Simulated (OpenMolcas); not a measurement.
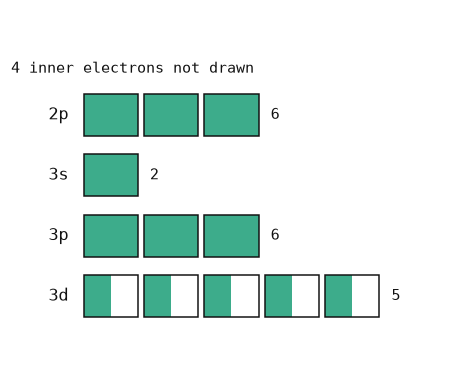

**Figure 1.** The outer shells of the leading configuration of the lowest level: a box for each of the 2l + 1 orbitals, shaded by the share of the shell that is filled, with the electron count at the right.

## Multiconfigurational calculation: Co⁴⁺ (part 1 of 2)

System: Co⁴⁺, among 6 point charges of −1.5 e at 1.89 Å, tetragonal octahedron (D4h), axial distortion 1.04, whose field is part of the energies.
Method: state-averaged CASSCF, active space 5 electrons in the shell 3d, basis ANO-RCC-VDZP, DKH2 scalar Hamiltonian, spin-orbit coupling by RASSI with atomic mean-field integrals (OpenMolcas).

## Results in brief

```tsv
quantity	value
outcome	converged
energy of the lowest spin-free term	−1397.98633 hartree
energy of the lowest spin-orbit level	−1397.98656 hartree
largest spread among components of a term	0.0 cm⁻¹
hardware	1 thread of Arm Neoverse V1, 24 GiB of memory available, shared host
wall time	24 s
```

## Remarks

Without dynamic correlation the splittings between terms come out too large, often by 20 to 50 %. Caveats: point charges lack covalency, field too small at true ligand charges; small active space favours high spin, ground spin may be wrong.

## Input
```
&GATEWAY
Coord
1

Co 0.0 0.0 0.0
Basis=ANO-RCC-VDZP
Group=XYZ
NoMove
AngMom=0.0 0.0 0.0
AMFI
XField
3 Angstrom 0
1.890000 0.000000 0.000000 -1.500000
0.000000 1.890000 0.000000 -1.500000
0.000000 0.000000 1.965600 -1.500000
&SEWARD
&RASSCF
FileOrb=start.orb
Symmetry=1
Spin=6
nActEl=5 0 0
Inactive=3 6
Ras2=5 0
CIRoot=1 1 1
SDav=1
CIMx=300
Iter=120 100
PrWF=0.3
OrbListing=Nothing
MaxOrb=0
>>> COPY $Project.JobIph JOB001
&RASSCF
FileOrb=start.orb
Symmetry=1
Spin=4
nActEl=5 0 0
Inactive=3 6
Ras2=5 0
CIRoot=24 24 1
SDav=24
CIMx=300
Iter=120 100
PrWF=0.3
OrbListing=Nothing
MaxOrb=0
>>> COPY $Project.JobIph JOB002
&RASSCF
FileOrb=start.orb
Symmetry=1
Spin=2
nActEl=5 0 0
Inactive=3 6
Ras2=5 0
CIRoot=75 75 1
SDav=75
CIMx=300
Iter=120 100
PrWF=0.3
OrbListing=Nothing
MaxOrb=0
>>> COPY $Project.JobIph JOB003
&RASSI
NrOfJobIphs=3 1 24 75
1
1 2 3 4 5 6 7 8 9 10 11 12 13 14 15 16 17 18 19 20 21 22 23 24
1 2 3 4 5 6 7 8 9 10 11 12 13 14 15 16 17 18 19 20 21 22 23 24 25 26 27
28 29 30 31 32 33 34 35 36 37 38 39 40 41 42 43 44 45 46 47 48 49 50 51
52 53 54 55 56 57 58 59 60 61 62 63 64 65 66 67 68 69 70 71 72 73 74 75
IphNames
JOB001
JOB002
JOB003
EJob
SpinOrbit
DIPRint=1.0
SOCoupling=1000.0
Subsets=2
Property=9
'ANGMOM' 1 'ANGMOM' 2 'ANGMOM' 3 'MLTPL  1' 1 'MLTPL  1' 2 'MLTPL  1' 3
'AMFI' 1 'AMFI' 2 'AMFI' 3
SOProperty=3
'ANGMOM' 1 'ANGMOM' 2 'ANGMOM' 3
```

The file start.orb holds starting orbitals from an earlier step. A driver script formed the levels outside the program, from RASSI's spin-orbit matrix and the active-space energies, averaged over the components of each term or state.

Command:
```bash
OMP_NUM_THREADS=1 MOLCAS_MEM=1689 MOLCAS_PROJECT=a pymolcas a.inp > a.log  # once for each step of the input, in one work folder
```

## Log (extracts)
```
--- SEWARD ---
Basis set label: CO.ANO-RCC...5S4P2D1F.

      Electronic valence basis set:
      ------------------
      Associated Effective Charge  27.000000 au
      Associated Actual Charge     27.000000 au
      Nuclear Model: Point charge

      Shell  nPrim  nBasis  Cartesian Spherical Contaminant
         s      21       5        X
         p      15       4        X
         d      10       2                 X
         f       6       1                 X
                  Relativistic Douglas-Kroll-Hess integrals:
                    - DKH order of Hamiltonian: 2
                    - DKH order of Properties : 0
                  Atomic mean-field integrals
--- RASSCF ---
Wave function specifications:
      -----------------------------

      Number of closed shell electrons          18
      Number of electrons in active shells       5
      Max number of holes in RAS1 space          0
      Max nr of electrons in RAS3 space          0
      Number of inactive orbitals                9
      Number of active orbitals                  5
      Number of secondary orbitals              20
      Spin quantum number                      2.5
      State symmetry                             1
Orbital specifications:
      -----------------------

      Symmetry species                           1   2
                                                ag  au
      Frozen orbitals                            0   0
      Inactive orbitals                          3   6
      Active orbitals                            5   0
      RAS1 orbitals                              0   0
      RAS2 orbitals                              5   0
      RAS3 orbitals                              0   0
      Secondary orbitals                         7  13
      Deleted orbitals                           0   0
      Number of basis functions                 15  19
      Number of CSFs                             1
      Number of root(s) required                 1
      Iter CI   SX   CI       RASSCF       Energy    max ROT     max BLB   max BLB  Level Ln srch  Step   QN
          iter iter root      energy       change     param      element    value   shift minimum  type update
 Nr of preliminary CI iterations:   1
      Total energies have been shifted. Add                -1000.00 au
        1   1    6    1  -397.22196607    0.00E+00  -2.25E-01*   5  11 2 -7.20E-01*  0.00   0.00    SX    NO
        2   1    5    1  -397.95654275   -7.35E-01* -2.79E-02    6  12 2  3.23E-01*  0.00   0.00    SX    NO
        3   1    5    1  -397.98186843   -2.53E-02*  2.53E-02    5  11 2 -5.54E-02*  0.00   0.00    SX    NO
        4   1    5    1  -397.98518717   -3.32E-03*  1.19E-02    6  12 2  4.05E-02*  0.00   0.00    SX    NO
        5   1    5    1  -397.98600571   -8.19E-04*  4.14E-03    5  11 2 -1.99E-02*  0.00   0.65    QN   YES
        6   1    4    1  -397.98632787   -3.22E-04* -1.29E-04    7  14 1  3.27E-04*  0.00   1.03    QN   YES
        7   1    4    1  -397.98632809   -2.13E-07*  7.52E-05    6  10 1 -4.73E-05   0.00   0.98    QN   YES
        8   1    3    1  -397.98632809   -1.30E-09  -3.15E-05    6  10 1  3.41E-05   0.00   0.59    QN   YES
      Convergence after  8 iterations
        9   1    3    1  -397.98632809   -1.29E-09  -3.15E-05    6  12 2  6.72E-07   0.00   0.59    QN   YES
      Natural orbitals and occupation numbers for root  1
      sym 1:   1.000000   1.000000   1.000000   1.000000   1.000000
::    RASSCF root number  1 Total energy:  -1397.98632809
--- RASSCF ---
Wave function specifications:
      -----------------------------

      Number of closed shell electrons          18
      Number of electrons in active shells       5
      Max number of holes in RAS1 space          0
      Max nr of electrons in RAS3 space          0
      Number of inactive orbitals                9
      Number of active orbitals                  5
      Number of secondary orbitals              20
      Spin quantum number                      1.5
      State symmetry                             1
Orbital specifications:
      -----------------------

      Symmetry species                           1   2
                                                ag  au
      Frozen orbitals                            0   0
      Inactive orbitals                          3   6
      Active orbitals                            5   0
      RAS1 orbitals                              0   0
      RAS2 orbitals                              5   0
      RAS3 orbitals                              0   0
      Secondary orbitals                         7  13
      Deleted orbitals                           0   0
      Number of basis functions                 15  19
      Number of CSFs                            24
      Number of root(s) required                24
      Iter CI   SX   CI       RASSCF       Energy    max ROT     max BLB   max BLB  Level Ln srch  Step   QN
          iter iter root      energy       change     param      element    value   shift minimum  type update
 Nr of preliminary CI iterations:   1
      Total energies have been shifted. Add                -1000.00 au
        1   1    5    0  -397.74105173    0.00E+00  -1.41E-02    4  11 1 -2.53E-02*  0.00   0.00    SX    NO
        2   1    5    0  -397.74217264   -1.12E-03* -4.97E-03    5  11 2 -2.06E-02*  0.00   0.00    SX    NO
        3   1    5    0  -397.74234459   -1.72E-04*  2.87E-03    5  11 2  8.66E-03*  0.00   0.00    SX    NO
        4   1    4    0  -397.74238973   -4.51E-05*  1.48E-03    6  10 2 -4.77E-03*  0.00   0.00    SX    NO
        5   1    4    0  -397.74240220   -1.25E-05*  5.09E-04    6  10 2  2.48E-03*  0.00   0.66    QN   YES
        6   1    3    0  -397.74240692   -4.72E-06*  4.59E-06    4  12 2  3.50E-06   0.00   1.00    QN   YES
        7   1    3    0  -397.74240692   -1.80E-11   1.87E-06    6  10 1  1.75E-06   0.00   0.74    QN   YES
      Convergence after  7 iterations
        8   1    3    0  -397.74240692   -2.73E-12   1.87E-06    6  10 2 -1.99E-07   0.00   0.74    QN   YES
      Natural orbitals and occupation numbers for root  1
      sym 1:   1.475928   1.000000   1.000000   1.000000   0.524072
      Natural orbitals and occupation numbers for root  2
      sym 1:   1.019168   1.392322   0.602514   0.943394   1.042601
      Natural orbitals and occupation numbers for root  3
      sym 1:   1.019168   0.943394   0.602514   1.392322   1.042601
::    RASSCF root number  1 Total energy:  -1397.79586711
::    RASSCF root number  2 Total energy:  -1397.79582494
::    RASSCF root number  3 Total energy:  -1397.79582494
::    RASSCF root number  4 Total energy:  -1397.79434427
::    RASSCF root number  5 Total energy:  -1397.79434427
::    RASSCF root number  6 Total energy:  -1397.79410111
::    RASSCF root number  7 Total energy:  -1397.79379348
::    RASSCF root number  8 Total energy:  -1397.79373552
::    RASSCF root number  9 Total energy:  -1397.79338153
::    RASSCF root number 10 Total energy:  -1397.76214252
::    RASSCF root number 11 Total energy:  -1397.76214252
::    RASSCF root number 12 Total energy:  -1397.76131996
::    RASSCF root number 13 Total energy:  -1397.74776577
::    RASSCF root number 14 Total energy:  -1397.74776577
::    RASSCF root number 15 Total energy:  -1397.74774803
::    RASSCF root number 16 Total energy:  -1397.74712133
::    RASSCF root number 17 Total energy:  -1397.74654803
::    RASSCF root number 18 Total energy:  -1397.66472973
::    RASSCF root number 19 Total energy:  -1397.66467266
::    RASSCF root number 20 Total energy:  -1397.66467266
::    RASSCF root number 21 Total energy:  -1397.66341200
::    RASSCF root number 22 Total energy:  -1397.66228822
::    RASSCF root number 23 Total energy:  -1397.66228822
::    RASSCF root number 24 Total energy:  -1397.66193148
--- RASSCF ---
Wave function specifications:
      -----------------------------

      Number of closed shell electrons          18
      Number of electrons in active shells       5
      Max number of holes in RAS1 space          0
      Max nr of electrons in RAS3 space          0
      Number of inactive orbitals                9
      Number of active orbitals                  5
      Number of secondary orbitals              20
      Spin quantum number                      0.5
      State symmetry                             1
Orbital specifications:
      -----------------------

      Symmetry species                           1   2
                                                ag  au
      Frozen orbitals                            0   0
      Inactive orbitals                          3   6
      Active orbitals                            5   0
      RAS1 orbitals                              0   0
      RAS2 orbitals                              5   0
      RAS3 orbitals                              0   0
      Secondary orbitals                         7  13
      Deleted orbitals                           0   0
      Number of basis functions                 15  19
      Number of CSFs                            75
      Number of root(s) required                75
      Iter CI   SX   CI       RASSCF       Energy    max ROT     max BLB   max BLB  Level Ln srch  Step   QN
          iter iter root      energy       change     param      element    value   shift minimum  type update
 Nr of preliminary CI iterations:   1
      Total energies have been shifted. Add                -1000.00 au
        1   1    4    0  -397.59687353    0.00E+00   8.04E-03    5  12 1 -1.45E-02*  0.00   0.00    SX    NO
        2   1    5    0  -397.59728586   -4.12E-04* -2.81E-03    6  10 2 -1.25E-02*  0.00   0.00    SX    NO
        3   1    4    0  -397.59734816   -6.23E-05*  1.63E-03    6  10 2  5.21E-03*  0.00   0.00    SX    NO
        4   1    4    0  -397.59736448   -1.63E-05* -8.34E-04    5  11 2 -2.88E-03*  0.00   0.00    SX    NO
        5   1    4    0  -397.59736895   -4.48E-06*  2.87E-04    6  10 2  1.49E-03*  0.00   0.66    QN   YES
        6   1    2    0  -397.59737064   -1.69E-06* -8.64E-07    5  12 1 -9.76E-07   0.00   1.00    QN   YES
        7   1    2    0  -397.59737064    1.59E-12  -2.46E-07    6  10 1  2.68E-07   0.00   0.22    QN   YES
      Convergence after  7 iterations
        8   1    2    0  -397.59737064   -9.09E-13  -2.46E-07    4  12 2 -6.46E-08   0.00   0.22    QN   YES
      Natural orbitals and occupation numbers for root  1
      sym 1:   0.701176   1.255753   1.059195   1.255753   0.728122
      Natural orbitals and occupation numbers for root  2
      sym 1:   0.767704   1.257516   1.037703   1.252254   0.684823
      Natural orbitals and occupation numbers for root  3
      sym 1:   0.684823   1.257516   0.767704   1.252254   1.037703
::    RASSCF root number  1 Total energy:  -1397.71452280
::    RASSCF root number  2 Total energy:  -1397.71426140
::    RASSCF root number  3 Total energy:  -1397.71426140
::    RASSCF root number  4 Total energy:  -1397.71366718
::    RASSCF root number  5 Total energy:  -1397.71313381
::    RASSCF root number  6 Total energy:  -1397.71301168
::    RASSCF root number  7 Total energy:  -1397.71301168
::    RASSCF root number  8 Total energy:  -1397.71294206
::    RASSCF root number  9 Total energy:  -1397.71288908
::    RASSCF root number 10 Total energy:  -1397.71288908
::    RASSCF root number 11 Total energy:  -1397.71260976
::    RASSCF root number 12 Total energy:  -1397.71257288
::    RASSCF root number 13 Total energy:  -1397.71173451
::    RASSCF root number 14 Total energy:  -1397.68162503
::    RASSCF root number 15 Total energy:  -1397.68050039
::    RASSCF root number 16 Total energy:  -1397.68050039
::    RASSCF root number 17 Total energy:  -1397.67625093
::    RASSCF root number 18 Total energy:  -1397.67602100
::    RASSCF root number 19 Total energy:  -1397.66936552
::    RASSCF root number 20 Total energy:  -1397.66936552
::    RASSCF root number 21 Total energy:  -1397.66922830
::    RASSCF root number 22 Total energy:  -1397.66813907
::    RASSCF root number 23 Total energy:  -1397.66561619
::    RASSCF root number 24 Total energy:  -1397.66561619
::    RASSCF root number 25 Total energy:  -1397.66400434
::    RASSCF root number 26 Total energy:  -1397.65087560
::    RASSCF root number 27 Total energy:  -1397.65087560
::    RASSCF root number 28 Total energy:  -1397.65049035
::    RASSCF root number 29 Total energy:  -1397.64982564
::    RASSCF root number 30 Total energy:  -1397.64873427
```

(Continued in part 2.)
